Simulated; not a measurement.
**TlBr (Pm-3m): phonons at finite temperature**

Wanted: self-consistent phonon frequencies, thermal pressure and a stability verdict for TlBr.

Program: an electronic-structure code. Level of theory: DFT LDA, scalar-relativistic, plane waves, PAW. Results are calculated unless marked as measured.

## Step 1: Starting point

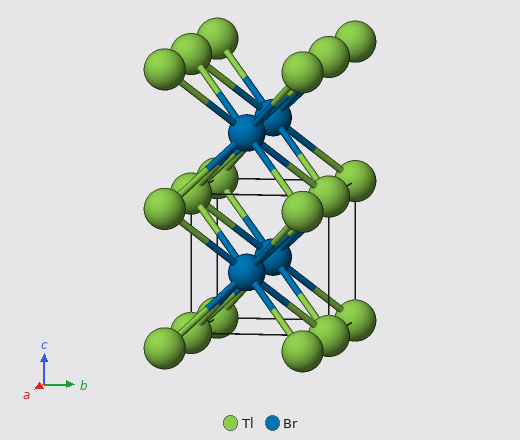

Start, viewed slightly off an axis; thallium green, bromine blue. 2×1×2 cells are drawn. Some periodic images of atoms are drawn too.

## Step 2: A first coarse run

A cheap single point shows whether the cell is a metal or an insulator and how far it is from rest; that sets the k-mesh and the occupations of what follows.

File input.yaml:

```yaml
crystal:
  lattice:
    - [3.98, 0.0, 0.0]
    - [0.0, 3.98, 0.0]
    - [0.0, 0.0, 3.98]
  atoms:
    - { symbol: Tl, position: [0.0, 0.0, 0.0] }
    - { symbol: Br, position: [0.5, 0.5, 0.5] }
kpoints:
  mp_grid: { grid: [4, 4, 4] }
hamiltonian:
  xc: lda
scf:
  occupations: { method: gaussian, width: 0.1 }
output:
  forces: true
  stress: true
  eigenvalues: true
```

Launch:

```console
dft run input.yaml --threads 18 --pin off --max-ram 92160MiB --backend cuda --events-out ev --progress --plain --runs-dir out
```

Numbers of over 12 decimals in the logs are rounded to 6 here.

Log:

```text
Engine: dft, aarch64-unknown-linux-gnu
Pseudopotentials: kind: paw
Pseudopotential: Tl, paw, valence charge 13, recommended cutoff 420 eV (normal), Tl.paw
Pseudopotential: Br, paw, valence charge 7, recommended cutoff 420 eV (normal), Br.paw
Functional definition: SPW92
  exchange = slater_x
  correlation = pw_c
device memory: the entry about to start is reckoned to put 0.7 GiB on a device that reports 182.5 GiB free
GPU FFT provider: cuFFT
GPU libraries: cuBLAS 13.8.1, cuFFT 12.4.0, cuSOLVER 12.3.2
GPU matrix products: emulated (plane waves: as basis.precision tells), large ones in fixed point in workspaces of 1.00 GiB
Crystal: 2 atoms, lattice volume = 63.045 Å³
Basis set: ecut = 420 eV, 1237 PW (Γ)
Bands: 14, of which v1, the nominal top of the filled ones, is band 10 counted from 1 (9 counted from 0)
Symmetry: 48 space group operations
Space group: Pm-3m (ITA 221), of the structure as read, at distance tolerance 4.0e-5 Å
k-points: 10 of 64
Non-local potential: Tl, projectors of the file, l = 0: 2, l = 1: 2, l = 2: 2, l = 3: 1
Non-local potential: Br, projectors of the file, l = 0: 2, l = 1: 2, l = 2: 2
PAW form: soft (Blöchl's): semilocal exchange-correlation on the pseudo side does not see the compensation charge
PAW frozen core: Tl, regenerated for the run's functional, and the local potential with it (the file was generated under x = pbe(κ = 0.804, μ = 0.219515), c = pbe(β = 0.066725))
PAW frozen core: Br, regenerated for the run's functional, and the local potential with it (the file was generated under x = pbe(κ = 0.804, μ = 0.219515), c = pbe(β = 0.066725))
PAW one-centre angular grid: Tl, 590 points (default); XC on 64 Gauss nodes
PAW one-centre angular grid: Br, 110 points (default); XC on 64 Gauss nodes
Initial density: superposition of atomic densities (neutral atoms: chi_scale 0, normalization atom), corrected by the library's trained network
Initial wavefunctions: pseudopotential atomic-orbital guess
GPU buffer pool allocated for 19683 grid points (all kernels)
GPU transforms: local potential and band sums: pruned to the plane-wave sphere, on 27×27×27
Functional: x = slater, c = lda
SCF iter   1: F=—  HF=-13841.856038 eV  |F-HF|=—  |Δ(HF+E_count)|=         —  Δρ=4.31e-3  dr2=1.15e-2  ethr=1.77e-3  ⟨swp⟩=6.4  Hψ=816  notcnv=0
preconditioner: auto → Resta (q_TF=auto, 2.253 Å⁻¹)  ε∞=3.7  [insulator: Δε(μ)=1.609 eV  Ē_g=12.842 eV  σ=0.100 eV  W_gap=1.00  n_scr=18 (ndim 8)  ℏωp=20.9 eV  f_vac=0.000  D(μ)=0.00/eV (n_scr^D=0)  ε∞_Penn≈3.7]
SCF iter   2: F=—  HF=-13841.851277 eV  |F-HF|=—  |Δ(HF+E_count)|=   4.76e-3  Δρ=2.10e-3  dr2=2.68e-3  ethr=5.74e-5  ⟨swp⟩=2.6  Hψ=298  notcnv=0
SCF iter   3: F=—  HF=-13841.850430 eV  |F-HF|=—  |Δ(HF+E_count)|=   8.47e-4  Δρ=3.80e-4  dr2=8.12e-5  ethr=1.34e-5  ⟨swp⟩=2.5  Hψ=231  notcnv=0
SCF iter   4: F=—  HF=-13841.850475 eV  |F-HF|=—  |Δ(HF+E_count)|=   4.53e-5  Δρ=5.56e-5  dr2=2.26e-6  ethr=4.06e-7  ⟨swp⟩=2.7  Hψ=239  notcnv=0
SCF iter   5: F=—  HF=-13841.850475 eV  |F-HF|=—  |Δ(HF+E_count)|=   2.73e-7  Δρ=1.58e-5  dr2=1.19e-7  ethr=1.13e-8  ⟨swp⟩=2.4  Hψ=221  notcnv=0
SCF iter   6: F=-13841.850475 eV  HF=-13841.850475 eV  |F-HF|=3.61e-9  |Δ(HF+E_count)|=   4.52e-8  Δρ=3.21e-6  dr2=8.46e-9  ethr=5.00e-10  ⟨swp⟩=6.1  Hψ=743  notcnv=0
SCF 1 converged in 6 iterations: F = -13841.850475 eV  dr2 = 8.46e-9
  greatest PAW one-centre occupation: 0.966 electrons in one spin orbital (limit 2), on the Tl atom at site 0 (counted from 0), in its partial waves of l = 2
SCF converged after 6 iterations
Free energy (F): -13841.850475 eV
Harris-Foulkes:  -13841.850475 eV  (|F-HF|=3.61e-9)
Internal energy: -13841.850475 eV  (E = F + TS)
E sigma→0 (E₀):  -13841.850475 eV
Fermi energy:    5.630591 eV
--- Per-component energies (eV) ---
  E_band       = -48.064709
  E_kinetic    = 464.273039
  E_local      = -1225.786527  (includes V_loc(G=0)·N_el)
  E_nonlocal   = 393.671192
  E_hartree    = 425.374834
  E_xc         = -489.730557
  E_vxc        = -247.182599  (∫ρ·V_xc dr)
  E_paw        = -12026.766807  (= ΣΔE_a)
  E_vpaw       = -283.790016  (= ΣTr[D̂ρ^β])
  E_aug_tail   = 0.000031  (compensation charges beyond the density's cutoff)
  E_ewald      = -1382.950630
  E_core_change = 0.064950  (= ΣΔE_core)
  E_smearing   = -0.000000  (= −TS)
  E_closure    = 0.000000  (closes the sum)
  Σ components = -13841.850475   (vs F -13841.850475, Δ=0.00e0)
--- Forces (eV/Å), atoms counted from 1 ---
  atom   1  Tl    -0.00000000    -0.00000000    -0.00000000
  atom   2  Br    -0.00000000    -0.00000000     0.00000000
  max |Σ_I F_I| component: 5.72e-24 eV/Å
--- Stress (GPa, compression-positive) ---
       -2.601202       0.000000       0.000000
       -0.000000      -2.601202       0.000000
        0.000000       0.000000      -2.601202
  P = ⅓ Tr σ = -2.6012 GPa (-26.012 kbar)
--- Band table (eV; the first three rows and the last of 10) ---
  k-point 0: bands = [... 6 lower, 0.0016, 3.5232, 3.5232, 3.5232, 11.6770, 11.6770, 11.8829, 11.8829]
  k-point 1: bands = [... 6 lower, -0.4257, 3.7681, 3.7681, 3.8680, 8.7262, 11.1473, 11.1473, 12.0564]
  k-point 2: bands = [... 6 lower, -0.8400, 4.0446, 4.0446, 4.8015, 6.4597, 10.4234, 10.4234, 12.6931]
  k-point 9: bands = [... 6 lower, 1.9247, 2.9044, 2.9044, 2.9044, 6.7714, 6.7714, 6.7715, 17.4182]
```

The job ended after 1.3 s (1 × NVIDIA GB200 with 18 threads of Arm Neoverse V2, shared host; peak memory 1.1 GiB; 1.9 s of CPU time).

A gap read on the k-mesh alone can miss the band edges.

This step gave:

| Item | Value |
| --- | --- |
| pressure | -2.601 GPa |
| gap on the k-mesh | 1.658 eV |
| volume per atom | 31.52 Å³ |

The start is under -2.6 GPa at this level and looks like an insulator or semiconductor on this mesh.

## Step 3: Relaxation

Phonons are second derivatives about a minimum, so cell and atoms are relaxed first, inside the symmetry of the start.

input.yaml, the sections that differ from step 2:

```yaml
kpoints:
  mp_grid: { grid: [8, 8, 8] }
scf:
  occupations: { method: gaussian, width: 0.02 }
relax:
  adjacent_minimum: "off"
  f_tol: 0.005
  max_steps: 80
  cell: { stress_tol: 0.05 }
# crystal, hamiltonian, output: as in step 2
```

Log:

```text
[...]
Crystal: 2 atoms, lattice volume = 63.045 Å³
Basis set: ecut = 420 eV, 1237 PW (Γ)
Bands: 14, of which v1, the nominal top of the filled ones, is band 10 counted from 1 (9 counted from 0)
Symmetry: 48 space group operations
[...]
k-points: 35 of 512
[...]
SCF iter   1: F=—  HF=-13841.870799 eV  |F-HF|=—  |Δ(HF+E_count)|=         —  Δρ=4.50e-3  dr2=1.41e-2  ethr=1.77e-3  ⟨swp⟩=6.6  Hψ=2854  notcnv=0
[...]
SCF iter   2: F=—  HF=-13841.865742 eV  |F-HF|=—  |Δ(HF+E_count)|=   5.06e-3  Δρ=2.21e-3  dr2=3.17e-3  ethr=7.07e-5  ⟨swp⟩=2.5  Hψ=1188  notcnv=0
[...]
SCF iter   6: F=-13841.864802 eV  HF=-13841.864802 eV  |F-HF|=2.99e-9  |Δ(HF+E_count)|=   3.05e-8  Δρ=4.37e-6  dr2=1.41e-8  ethr=5.00e-10  ⟨swp⟩=6.0  Hψ=2710  notcnv=0
SCF 1 converged in 6 iterations: F = -13841.864802 eV  dr2 = 1.41e-8
[...]
relax step   1: F+E_penalty+E_count = -13841.86480211 eV  Δ(F+E_penalty+E_count) = +0.000e0 eV  max|allowed force component| = 6.893e-26 eV/Å  Δτ_max = 0.0000 Å  P = -2.743 GPa  Ω = 63.045 Å³  (6 SCF iters, dr2 threshold 1.00e-7 eV, accepted)
[...]
Crystal: 2 atoms, lattice volume = 58.882 Å³
Basis set: ecut = 420 eV, 1189 PW (Γ)
[...]
iter 1 solved again at ethr=3.20e-5 eV; its pass at ethr=3.10e-3 eV (dr2=6.39e-3 eV) is discarded
[...]
SCF iter   2: F=—  HF=-13841.918487 eV  |F-HF|=—  |Δ(HF+E_count)|=   2.24e-3  Δρ=1.13e-3  dr2=7.03e-4  ethr=3.13e-5  ⟨swp⟩=2.5  Hψ=878  notcnv=0
[...]
SCF iter   5: F=-13841.918278 eV  HF=-13841.918278 eV  |F-HF|=5.71e-9  |Δ(HF+E_count)|=   5.84e-7  Δρ=1.66e-5  dr2=7.52e-8  ethr=1.00e-9  ⟨swp⟩=6.3  Hψ=2865  notcnv=0
SCF 2 converged in 5 iterations: F = -13841.918278 eV  dr2 = 7.52e-8
relax step   2: F+E_penalty+E_count = -13841.91827846 eV  Δ(F+E_penalty+E_count) = -5.348e-2 eV  max|allowed force component| = 1.513e-25 eV/Å  Δτ_max = 0.0000 Å  P = -1.196 GPa  Ω = 58.882 Å³  energy of the carried Pulay correction = +7.403e-4 eV  (5 SCF iters, dr2 threshold 2.00e-7 eV, accepted)
[...]
Crystal: 2 atoms, lattice volume = 56.025 Å³
[...]
SCF iter   5: F=-13841.927002 eV  HF=-13841.927002 eV  |F-HF|=5.91e-9  |Δ(HF+E_count)|=   5.29e-7  Δρ=6.44e-6  dr2=1.87e-8  ethr=1.00e-9  ⟨swp⟩=6.3  Hψ=2817  notcnv=0
SCF 3 converged in 5 iterations: F = -13841.927002 eV  dr2 = 1.87e-8
relax step   3: F+E_penalty+E_count = -13841.92700238 eV  Δ(F+E_penalty+E_count) = -8.724e-3 eV  max|allowed force component| = 4.222e-25 eV/Å  Δτ_max = 0.0000 Å  P = +0.361 GPa  Ω = 56.025 Å³  energy of the carried Pulay correction = +1.301e-3 eV  (5 SCF iters, dr2 threshold 2.00e-7 eV, accepted)
[...]
relax step   4: F+E_penalty+E_count = -13841.92752350 eV  Δ(F+E_penalty+E_count) = -5.211e-4 eV  max|allowed force component| = 8.961e-25 eV/Å  Δτ_max = 0.0000 Å  P = -0.029 GPa  Ω = 56.662 Å³  energy of the carried Pulay correction = +1.172e-3 eV  (4 SCF iters, dr2 threshold 2.00e-7 eV, accepted)
[...]
SCF iter   1: F=—  HF=-13841.926498 eV  |F-HF|=—  |Δ(HF+E_count)|=         —  Δρ=1.30e-4  dr2=1.72e-6  ethr=7.30e-8  ⟨swp⟩=4.2  Hψ=4765  notcnv=0
[...]
SCF iter   2: F=—  HF=-13841.926442 eV  |F-HF|=—  |Δ(HF+E_count)|=   5.57e-5  Δρ=6.19e-5  dr2=3.17e-7  ethr=8.62e-9  ⟨swp⟩=2.0  Hψ=704  notcnv=0
[...]
SCF iter   6: F=-13841.926442 eV  HF=-13841.926442 eV  |F-HF|=0.00e0  |Δ(HF+E_count)|=  1.82e-11  Δρ=1.06e-7  dr2=1.43e-12  ethr=1.00e-12  ⟨swp⟩=6.0  Hψ=2322  notcnv=0
SCF 5 converged in 6 iterations: F = -13841.926442 eV  dr2 = 1.43e-12
relax step   5: F+E_penalty+E_count = -13841.92644245 eV  Δ(F+E_penalty+E_count) = +1.081e-3 eV  max|allowed force component| = 1.557e-28 eV/Å  Δτ_max = 0.0000 Å  P = -0.036 GPa  Ω = 56.662 Å³  stress off target by 3.64e-2 GPa  SCF on the basis re-selected at this cell (its energy is not comparable with the rows above)  (6 SCF iters)
basis re-selected at this cell: Δ(F+E_penalty+E_count) = +1.081e-3 eV, ΔP = -0.007 GPa vs the last step (what re-selecting the basis moved, of the pressure what is left beyond the Pulay correction that the steps carried, after the strain that the cell walked since its last selection, with what the two solves' SCF thresholds leave and, on support functions, any second-order correction that the steps lacked; it is no m [...]
SCF converged after 6 iterations
Free energy (F): -13841.926442 eV
[...]
Internal energy: -13841.926442 eV  (E = F + TS)
E sigma→0 (E₀):  -13841.926442 eV
Fermi energy:    7.029140 eV
[...]
--- Stress (GPa, compression-positive) ---
       -0.036418       0.000000      -0.000000
       -0.000000      -0.036418       0.000000
       -0.000000       0.000000      -0.036418
  P = ⅓ Tr σ = -0.0364 GPa (-0.364 kbar)
--- Band table (eV; the first three rows and the last of 35) ---
  k-point 0: bands = [... 6 lower, 1.2613, 4.5498, 4.5498, 4.5498, 12.9057, 12.9057, 13.7928, 13.7928]
  k-point 1: bands = [... 6 lower, 1.0531, 4.6355, 4.6355, 4.6821, 12.0522, 12.9972, 13.5012, 13.5012]
  k-point 2: bands = [... 6 lower, 0.5854, 4.8547, 4.8547, 5.0856, 10.3141, 12.8189, 12.8189, 13.2562]
  k-point 34: bands = [... 6 lower, 3.4730, 3.8823, 3.8823, 3.8823, 7.8371, 7.8371, 7.8371, 19.6097]
--- Relaxed structure (4 steps of the walk, 4 accepted, 1 SCFs on fresh bases) ---
  F+E_penalty+E_count = -13841.92644245 eV   max|allowed force component| = 1.557e-28 eV/Å   (the final SCF, on the basis selected at the relaxed cell)
  cell:  # Å, volume = 56.6621 Å³
    - [3.840881, 0, 0]
    - [0, 3.840881, 0]
    - [0, 0.0, 3.840881]
  atoms:
    - { symbol: Tl, position: [0, 0, 0] }
    - { symbol: Br, position: [0.5, 0.500000, 0.500000] }
```

The job ended after 2.8 s (1 × NVIDIA GB200 with 18 threads; peak memory 1.1 GiB).

Relaxation path:

| step | energy less that of the first step (eV) | largest force component (eV/Å) | pressure (GPa) | volume (Å³) |
| --- | --- | --- | --- | --- |
| 1 | 0.0000 | 0.0000 | -2.74 | 63.04 |
| 2 | -0.0535 | 0.0000 | -1.20 | 58.88 |
| 3 | -0.0622 | 0.0000 | 0.36 | 56.02 |
| 4 | -0.0627 | 0.0000 | -0.03 | 56.66 |
| 5* | -0.0616 | 0.0000 | -0.04 | 56.66 |

Relaxation steps marked * repeat the geometry before them on a plane-wave basis chosen anew for their cell, so energy and pressure can jump there.

The run keeps the 48 symmetry operations that it works with, so distortions that break them were not tested.

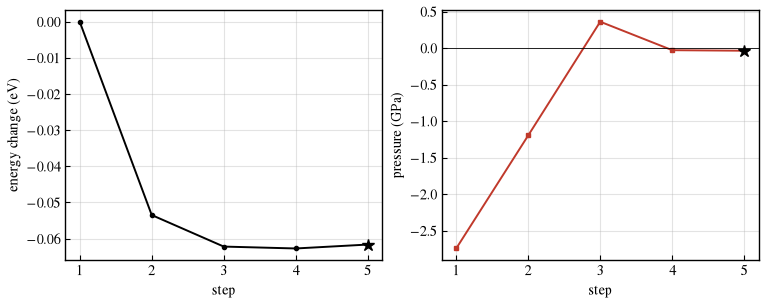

Energy and pressure along the relaxation. Stars mark steps on a basis chosen anew.

```csv
"conventional cell, symmetrised",before,after,change
a (Å),3.980,3.841,-3.5 %
b (Å),3.980,3.841,-3.5 %
c (Å),3.980,3.841,-3.5 %
volume (Å³/atom),31.52,28.33,-10.1 %
```

The relaxed structure:

```cif
data_structure
_symmetry_space_group_name_H-M 'P 1'
_symmetry_Int_Tables_number 1
_cell_length_a 3.8409
_cell_length_b 3.8409
_cell_length_c 3.8409
_cell_angle_alpha 90.000
_cell_angle_beta 90.000
_cell_angle_gamma 90.000
_cell_volume 56.66
loop_
_atom_site_label
_atom_site_type_symbol
_atom_site_fract_x
_atom_site_fract_y
_atom_site_fract_z
_atom_site_occupancy
Tl1 Tl 0.00000 0.00000 0.00000 1
Br2 Br 0.50000 0.50000 0.50000 1
```

This step gave:

- pressure: -0.03642 GPa
- gap on the k-mesh: 1.368 eV
- volume per atom: 28.33 Å³

The relaxation ends with a pressure of -0.04 GPa.

## Step 4: A second relaxation

The relaxation is run once more from where the first one ended, as the script does after a large change of volume or of the gap, with mesh and occupations reviewed.

Edit input.yaml of step 3 so:

```diff
@@ -2,5 +2,5 @@
   lattice:
-    - [3.98, 0.0, 0.0]
-    - [0.0, 3.98, 0.0]
-    - [0.0, 0.0, 3.98]
+    - [3.8408810932, 0.0, 0.0]
+    - [0.0, 3.8408810932, 0.0]
+    - [0.0, 0.0, 3.8408810932]
   atoms:
```

Log:

```text
[...]
GPU FFT provider: cuFFT
GPU libraries: cuBLAS 13.8.1, cuFFT 12.4.0, cuSOLVER 12.3.2
[...]
Crystal: 2 atoms, lattice volume = 56.662 Å³
Basis set: ecut = 420 eV, 1141 PW (Γ)
Bands: 14, of which v1, the nominal top of the filled ones, is band 10 counted from 1 (9 counted from 0)
Symmetry: 48 space group operations
[...]
k-points: 35 of 512
[...]
k-point 34: bands = [... 6 lower, 3.4730, 3.8823, 3.8823, 3.8823, 7.8371, 7.8371, 7.8371, 19.6097]
--- Relaxed structure (1 steps of the walk, 1 accepted, 1 SCFs on fresh bases) ---
[...]
cell:  # Å, volume = 56.6621 Å³
    - [3.8408810932, 0.0, 0.0]
    - [0.0, 3.8408810932, 0.0]
    - [0.0, 0.0, 3.8408810932]
  atoms:
    - { symbol: Tl, position: [0.0, 0.0, 0.0] }
    - { symbol: Br, position: [0.5, 0.5, 0.5] }
[key lines of the parts left out:]
SCF converged after 5 iterations
Free energy (F): -13841.926442 eV
Fermi energy:    7.029140 eV
P = ⅓ Tr σ = -0.0364 GPa (-0.364 kbar)
```

Elapsed: 1.8 s, on 1 × NVIDIA GB200 with 18 threads; peak memory 1.1 GiB; 3.3 s of CPU time.

Little changed from the start: no atom moved by 0.005 Å and no cell edge by 0.1 %.

## Step 5: Tight relaxation

The relaxation is repeated with tighter thresholds on force and stress, since phonons are sensitive to what is left; a change of mesh or smearing in the input moves the cell too.

input.yaml, the sections that differ from step 4:

```yaml
kpoints:
  mp_grid: { grid: [9, 9, 9] }
scf:
  occupations: { method: fixed }
relax:
  adjacent_minimum: "off"
  f_tol: 0.001
  max_steps: 60
  cell: { stress_tol: 0.01 }
# crystal, hamiltonian, output: as in step 4
```

Log:

```text
[...]
GPU FFT provider: cuFFT
GPU libraries: cuBLAS 13.8.1, cuFFT 12.4.0, cuSOLVER 12.3.2
[...]
Crystal: 2 atoms, lattice volume = 56.662 Å³
Basis set: ecut = 420 eV, 1141 PW (Γ)
Bands: 14, of which v1, the nominal top of the filled ones, is band 10 counted from 1 (9 counted from 0)
Symmetry: 48 space group operations
[...]
k-points: 35 of 729
[...]
k-point 34: bands = [... 6 lower, 3.1936, 3.8656, 3.8666, 3.8666, 8.0241, 8.0241, 8.4529, 18.9429]
--- Relaxed structure (2 steps of the walk, 2 accepted, 1 SCFs on fresh bases) ---
[...]
cell:  # Å, volume = 56.6051 Å³
    - [3.839593, 0, 0.0]
    - [0, 3.839593, 0]
    - [0.0, 0, 3.839593]
  atoms:
    - { symbol: Tl, position: [0, 0, 0] }
    - { symbol: Br, position: [0.5, 0.5, 0.5] }
[key lines of the parts left out:]
SCF converged after 5 iterations
Free energy (F): -13841.926672 eV
Fermi energy:    6.188982 eV
P = ⅓ Tr σ = -0.0086 GPa (-0.086 kbar)
```

Wall time 2 s (1 × NVIDIA GB200 with 18 threads); peak memory 1.1 GiB.

Little changed from the start: no atom moved by 0.005 Å and no cell edge by 0.1 %.

This step gave:

| Item | Value |
| --- | --- |
| pressure | -0.008566 GPa |
| gap on the k-mesh | 1.779 eV |
| volume per atom | 28.30 Å³ |

The residual pressure is -0.0086 GPa, small enough for phonons.

(Part 1 of 2 ends here.)

[Logs are printed without paths, hosts, clocks, repeated set-up lines and the standing remarks that a program may print on its own settings, such as how far it seeks lower states.]

[Hosts, paths, dates, database ids (printed as entryN), source tags and the programs' standing remarks are cut or masked in the printed files.]

[A step with changed settings may run another functional than the one named; its input shows which.]
